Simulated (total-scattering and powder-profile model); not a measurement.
# Distances between atoms in RuP: the function G(r)

RuP (space group Pnma, No. 62), with a = 5.533 Å, b = 3.185 Å and c = 6.131 Å (computed by DFT). G(r) = 4πr(ρ(r) − ρ₀) was simulated for X-rays from the atoms' positions and thermal motion, cut at Q = 18 Å⁻¹ as a measurement would be.

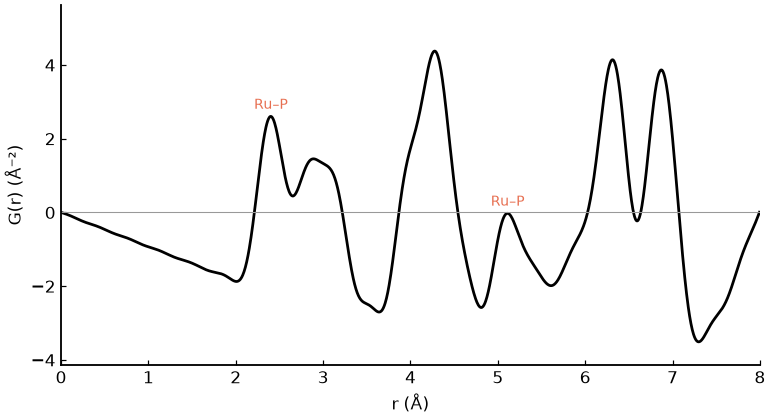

The first peak, at 2.40 Å, comes from Ru–P pairs: in the structure Ru has six P neighbours at 2.33 to 2.55 Å. Next come P–P pairs at 2.76 Å and Ru–Ru pairs at 2.82 Å. Below the first distance there are no pairs, so G(r) falls along −4πρ₀r, here with ρ₀ = 0.074 atoms/Å³; the ripples on that line and between the peaks come from the cut at Q = 18 Å⁻¹. With X-rays a pair counts by the product of its electrons: Ru–Ru weighs 8.6 times as much as P–P.

```
 pair  distance (Å)  neighbours per first atom
 Ru–P  2.33 to 2.55                          6
  P–P          2.76                          2
Ru–Ru          2.82                          2
Ru–Ru          3.00                          2
  P–P          3.18                          2
Ru–Ru          3.18                          2
  P–P  3.52 to 3.57                          6
```
